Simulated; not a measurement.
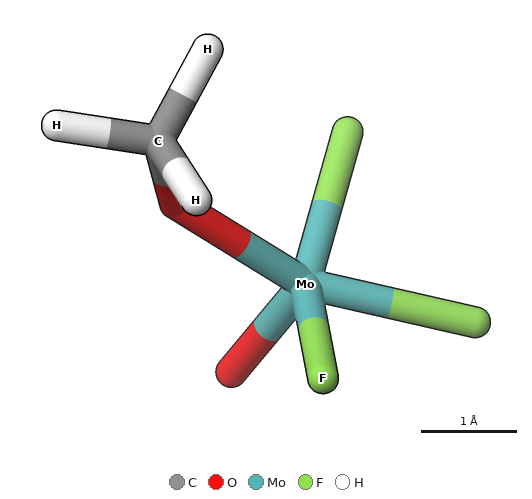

Fig. 1: The structure as given in the input (stick view, seen at a tilt). Sticks mark near contacts. Bond lengths as drawn: C–H 1.09 to 1.10 Å, C–O 1.40 Å, F–Mo 1.85 to 1.86 Å and Mo–O 1.65 to 1.83 Å.

Run report: CH$_{3}$F$_{3}$MoO$_{2}$, molecular dynamics (part 1 of 2)

CH$_{3}$F$_{3}$MoO$_{2}$, SMILES C[O][Mo](=[O])([F])([F])[F], computed with RKS PBE/def2-SVP.

The geometry comes from this level: PBE0-D4/def2-TZVP.

## The input
```yaml
crystal:
  periodic: [false, false, false]
  atoms:
    - {symbol: C, position_ang: [0.577157, -1.591993, 0.191011]}
    - {symbol: O, position_ang: [-0.448278, -0.650345, 0.025976]}
    - {symbol: Mo, position_ang: [-0.570214, 1.165413, -0.156870]}
    - {symbol: O, position_ang: [-2.060642, 1.381095, -0.823215]}
    - {symbol: F, position_ang: [0.159339, 2.858517, -0.062443]}
    - {symbol: F, position_ang: [-0.756786, 1.330739, 1.675971]}
    - {symbol: F, position_ang: [0.661749, 0.966498, -1.537329]}
    - {symbol: H, position_ang: [1.358189, -1.408524, -0.554281]}
    - {symbol: H, position_ang: [0.159241, -2.589427, 0.048830]}
    - {symbol: H, position_ang: [1.003246, -1.513273, 1.195347]}
basis:
  gaussian: {orbitals: def2-SVP}
hamiltonian: {xc: {name: PBE}}
md: {timestep: 1 fs, n_steps: 50, ensemble: nve, temperature: 500, initial_velocities: maxwell_boltzmann, seed: 665}
```

Hardware: 4 threads of Intel Xeon, 15 GiB of memory available, shared host.

Run as:
```bash
dft run in.yaml --threads 4 --pin off --events-out ev --progress --plain --max-ram 11315MiB
```

## Log
```
Functional definition: PBE
  name "PBE"
  cite "Perdew, Burke & Ernzerhof, Phys. Rev. Lett. 77, 3865 (1996) doi:10.1103/PhysRevLett.77.3865"
  parent pbe
  parameter kappa = 0.804
  parameter beta = 0.06672455060314922
  exchange = pbe_x(kappa = kappa, mu = beta*pi^2/3)
  correlation = pbe_c(beta = beta)
1365 factors; their error is unknown
mean field evaluation 1: about -15151.0646 eV, gradient 1.0e2 eV
mean field evaluation 2: about -14839.1782 eV, gradient 3.4e2 eV
mean field evaluation 4: about -15166.5444 eV, gradient 4.2e1 eV
mean field evaluation 8: about -15169.9286 eV, gradient 2.3e0 eV
mean field evaluation 16: about -15169.8824 eV, gradient 6.8e-2 eV
mean field -15169.88240473 eV, -557.4828958582 hartree, gradient 4.8e-5 eV, S^2 0.000000; 0 other end points of the search recorded, 0 dependent functions left out
the calculation of the forces begins
reference -15169.88247647 eV, -557.4828984946 hartree; 33, 33 occupied and 97, 97 virtual orbitals, 1365 factors
md step     0: t =     0.00 fs  T =   500.0 K  F+E_penalty+E_count = -15169.88240473 eV  E_kin = 0.517040 eV  conserved = -15169.36536473 eV  (35 SCF iters)
these checks for a lower state are left out or cut short: starts, cluster_reference, orbital_swaps, neighbouring_geometries, increment
1365 factors; their error is unknown
mean field -15169.85273419 eV, -557.4818054862 hartree, gradient 8.6e-6 eV, S^2 0.000000; 0 other end points of the search recorded, 0 dependent functions left out
the calculation of the forces begins
reference -15169.85280584 eV, -557.4818081191 hartree; 33, 33 occupied and 97, 97 virtual orbitals, 1365 factors
md step     1: t =     1.00 fs  T =   473.4 K  F+E_penalty+E_count = -15169.85273419 eV  E_kin = 0.489585 eV  conserved = -15169.36314960 eV  (36 SCF iters)
[... from here on the SCF iterations and repeated set-up lines of each step are left out, up to the last step ...]
md step     2: t =     2.00 fs  T =   392.3 K  F+E_penalty+E_count = -15169.76481352 eV  E_kin = 0.405710 eV  conserved = -15169.35910325 eV  (38 SCF iters)
md step     3: t =     3.00 fs  T =   310.6 K  F+E_penalty+E_count = -15169.67772793 eV  E_kin = 0.321191 eV  conserved = -15169.35653711 eV  (38 SCF iters)
md step     4: t =     4.00 fs  T =   267.6 K  F+E_penalty+E_count = -15169.63241307 eV  E_kin = 0.276706 eV  conserved = -15169.35570723 eV  (38 SCF iters)
md step     5: t =     5.00 fs  T =   275.5 K  F+E_penalty+E_count = -15169.64180068 eV  E_kin = 0.284936 eV  conserved = -15169.35686509 eV  (37 SCF iters)
md step     6: t =     6.00 fs  T =   315.5 K  F+E_penalty+E_count = -15169.68657277 eV  E_kin = 0.326245 eV  conserved = -15169.36032814 eV  (36 SCF iters)
md step     7: t =     7.00 fs  T =   339.2 K  F+E_penalty+E_count = -15169.71483280 eV  E_kin = 0.350768 eV  conserved = -15169.36406457 eV  (38 SCF iters)
md step     8: t =     8.00 fs  T =   307.6 K  F+E_penalty+E_count = -15169.67999056 eV  E_kin = 0.318048 eV  conserved = -15169.36194302 eV  (38 SCF iters)
md step     9: t =     9.00 fs  T =   261.8 K  F+E_penalty+E_count = -15169.62483978 eV  E_kin = 0.270699 eV  conserved = -15169.35414108 eV  (38 SCF iters)
md step    10: t =    10.00 fs  T =   291.4 K  F+E_penalty+E_count = -15169.65704985 eV  E_kin = 0.301344 eV  conserved = -15169.35570633 eV  (38 SCF iters)
md step    11: t =    11.00 fs  T =   378.3 K  F+E_penalty+E_count = -15169.75508202 eV  E_kin = 0.391189 eV  conserved = -15169.36389317 eV  (37 SCF iters)
md step    12: t =    12.00 fs  T =   421.8 K  F+E_penalty+E_count = -15169.80121449 eV  E_kin = 0.436222 eV  conserved = -15169.36499296 eV  (37 SCF iters)
md step    13: t =    13.00 fs  T =   391.1 K  F+E_penalty+E_count = -15169.76566083 eV  E_kin = 0.404383 eV  conserved = -15169.36127735 eV  (37 SCF iters)
md step    14: t =    14.00 fs  T =   327.8 K  F+E_penalty+E_count = -15169.69688139 eV  E_kin = 0.339020 eV  conserved = -15169.35786176 eV  (37 SCF iters)
md step    15: t =    15.00 fs  T =   281.6 K  F+E_penalty+E_count = -15169.64732665 eV  E_kin = 0.291201 eV  conserved = -15169.35612557 eV  (37 SCF iters)
md step    16: t =    16.00 fs  T =   278.8 K  F+E_penalty+E_count = -15169.64475653 eV  E_kin = 0.288292 eV  conserved = -15169.35646453 eV  (36 SCF iters)
md step    17: t =    17.00 fs  T =   313.2 K  F+E_penalty+E_count = -15169.68324320 eV  E_kin = 0.323877 eV  conserved = -15169.35936582 eV  (37 SCF iters)
md step    18: t =    18.00 fs  T =   343.5 K  F+E_penalty+E_count = -15169.71872219 eV  E_kin = 0.355183 eV  conserved = -15169.36353893 eV  (36 SCF iters)
md step    19: t =    19.00 fs  T =   321.6 K  F+E_penalty+E_count = -15169.69587012 eV  E_kin = 0.332524 eV  conserved = -15169.36334611 eV  (38 SCF iters)
md step    20: t =    20.00 fs  T =   265.0 K  F+E_penalty+E_count = -15169.63002549 eV  E_kin = 0.273999 eV  conserved = -15169.35602674 eV  (38 SCF iters)
md step    21: t =    21.00 fs  T =   260.7 K  F+E_penalty+E_count = -15169.62461065 eV  E_kin = 0.269627 eV  conserved = -15169.35498316 eV  (38 SCF iters)
md step    22: t =    22.00 fs  T =   320.1 K  F+E_penalty+E_count = -15169.69349584 eV  E_kin = 0.330987 eV  conserved = -15169.36250855 eV  (37 SCF iters)
md step    23: t =    23.00 fs  T =   357.4 K  F+E_penalty+E_count = -15169.73390542 eV  E_kin = 0.369546 eV  conserved = -15169.36435988 eV  (37 SCF iters)
md step    24: t =    24.00 fs  T =   334.3 K  F+E_penalty+E_count = -15169.70733963 eV  E_kin = 0.345723 eV  conserved = -15169.36161663 eV  (37 SCF iters)
md step    25: t =    25.00 fs  T =   278.4 K  F+E_penalty+E_count = -15169.64702813 eV  E_kin = 0.287865 eV  conserved = -15169.35916270 eV  (38 SCF iters)
md step    26: t =    26.00 fs  T =   225.7 K  F+E_penalty+E_count = -15169.59074245 eV  E_kin = 0.233378 eV  conserved = -15169.35736454 eV  (38 SCF iters)
md step    27: t =    27.00 fs  T =   202.8 K  F+E_penalty+E_count = -15169.56634308 eV  E_kin = 0.209717 eV  conserved = -15169.35662603 eV  (38 SCF iters)
md step    28: t =    28.00 fs  T =   218.0 K  F+E_penalty+E_count = -15169.58359551 eV  E_kin = 0.225418 eV  conserved = -15169.35817726 eV  (38 SCF iters)
md step    29: t =    29.00 fs  T =   247.2 K  F+E_penalty+E_count = -15169.61756270 eV  E_kin = 0.255623 eV  conserved = -15169.36193924 eV  (37 SCF iters)
md step    30: t =    30.00 fs  T =   242.4 K  F+E_penalty+E_count = -15169.61470396 eV  E_kin = 0.250641 eV  conserved = -15169.36406297 eV  (38 SCF iters)
md step    31: t =    31.00 fs  T =   187.9 K  F+E_penalty+E_count = -15169.55356210 eV  E_kin = 0.194278 eV  conserved = -15169.35928428 eV  (38 SCF iters)
md step    32: t =    32.00 fs  T =   148.4 K  F+E_penalty+E_count = -15169.50760353 eV  E_kin = 0.153475 eV  conserved = -15169.35412827 eV  (37 SCF iters)
md step    33: t =    33.00 fs  T =   182.3 K  F+E_penalty+E_count = -15169.54688750 eV  E_kin = 0.188480 eV  conserved = -15169.35840792 eV  (38 SCF iters)
md step    34: t =    34.00 fs  T =   244.4 K  F+E_penalty+E_count = -15169.61558781 eV  E_kin = 0.252756 eV  conserved = -15169.36283169 eV  (38 SCF iters)
md step    35: t =    35.00 fs  T =   271.8 K  F+E_penalty+E_count = -15169.64340431 eV  E_kin = 0.281046 eV  conserved = -15169.36235781 eV  (38 SCF iters)
md step    36: t =    36.00 fs  T =   258.1 K  F+E_penalty+E_count = -15169.62732025 eV  E_kin = 0.266934 eV  conserved = -15169.36038641 eV  (38 SCF iters)
md step    37: t =    37.00 fs  T =   229.0 K  F+E_penalty+E_count = -15169.59504584 eV  E_kin = 0.236851 eV  conserved = -15169.35819522 eV  (38 SCF iters)
md step    38: t =    38.00 fs  T =   216.0 K  F+E_penalty+E_count = -15169.58001622 eV  E_kin = 0.223332 eV  conserved = -15169.35668423 eV  (38 SCF iters)
md step    39: t =    39.00 fs  T =   239.0 K  F+E_penalty+E_count = -15169.60445053 eV  E_kin = 0.247095 eV  conserved = -15169.35735580 eV  (37 SCF iters)
md step    40: t =    40.00 fs  T =   286.9 K  F+E_penalty+E_count = -15169.65728783 eV  E_kin = 0.296695 eV  conserved = -15169.36059260 eV  (37 SCF iters)
md step    41: t =    41.00 fs  T =   317.6 K  F+E_penalty+E_count = -15169.69192585 eV  E_kin = 0.328373 eV  conserved = -15169.36355274 eV  (37 SCF iters)
md step    42: t =    42.00 fs  T =   301.6 K  F+E_penalty+E_count = -15169.67284898 eV  E_kin = 0.311864 eV  conserved = -15169.36098510 eV  (38 SCF iters)
md step    43: t =    43.00 fs  T =   277.9 K  F+E_penalty+E_count = -15169.64339276 eV  E_kin = 0.287420 eV  conserved = -15169.35597258 eV  (38 SCF iters)
md step    44: t =    44.00 fs  T =   303.7 K  F+E_penalty+E_count = -15169.67236949 eV  E_kin = 0.314003 eV  conserved = -15169.35836662 eV  (37 SCF iters)
md step    45: t =    45.00 fs  T =   357.0 K  F+E_penalty+E_count = -15169.73123839 eV  E_kin = 0.369150 eV  conserved = -15169.36208848 eV  (36 SCF iters)
md step    46: t =    46.00 fs  T =   388.7 K  F+E_penalty+E_count = -15169.76396233 eV  E_kin = 0.401964 eV  conserved = -15169.36199798 eV  (37 SCF iters)
md step    47: t =    47.00 fs  T =   387.3 K  F+E_penalty+E_count = -15169.76205980 eV  E_kin = 0.400547 eV  conserved = -15169.36151271 eV  (38 SCF iters)
md step    48: t =    48.00 fs  T =   359.1 K  F+E_penalty+E_count = -15169.73146045 eV  E_kin = 0.371287 eV  conserved = -15169.36017389 eV  (36 SCF iters)
md step    49: t =    49.00 fs  T =   322.9 K  F+E_penalty+E_count = -15169.69183613 eV  E_kin = 0.333853 eV  conserved = -15169.35798296 eV  (36 SCF iters)
these checks for a lower state are left out or cut short: starts, cluster_reference, orbital_swaps, neighbouring_geometries, increment
1365 factors; their error is unknown
mean field -15169.67408997 eV, -557.4752404319 hartree, gradient 1.4e-5 eV, S^2 0.000000; 0 other end points of the search recorded, 0 dependent functions left out
the calculation of the forces begins
reference -15169.67416207 eV, -557.4752430817 hartree; 33, 33 occupied and 97, 97 virtual orbitals, 1365 factors
1365 factors; their error is unknown
mean field evaluation 448: about -15169.6741 eV, gradient 1.9e-3 eV
mean field -15169.67408997 eV, -557.4752404319 hartree, gradient 1.6e-5 eV, S^2 0.000000; 1 other end points of the search recorded, 0 dependent functions left out
the calculation of the forces begins
reference -15169.67416207 eV, -557.4752430817 hartree; 33, 33 occupied and 97, 97 virtual orbitals, 1365 factors
md step    50: t =    50.00 fs  T =   306.4 K  F+E_penalty+E_count = -15169.67408997 eV  E_kin = 0.316853 eV  conserved = -15169.35723741 eV  (38 SCF iters)
```

Run time: the run behind this (10 atoms in its input) took 49 s of wall time on 4 threads of Intel Xeon 6975P-C. The machine was shared with other jobs. The program was a development build.
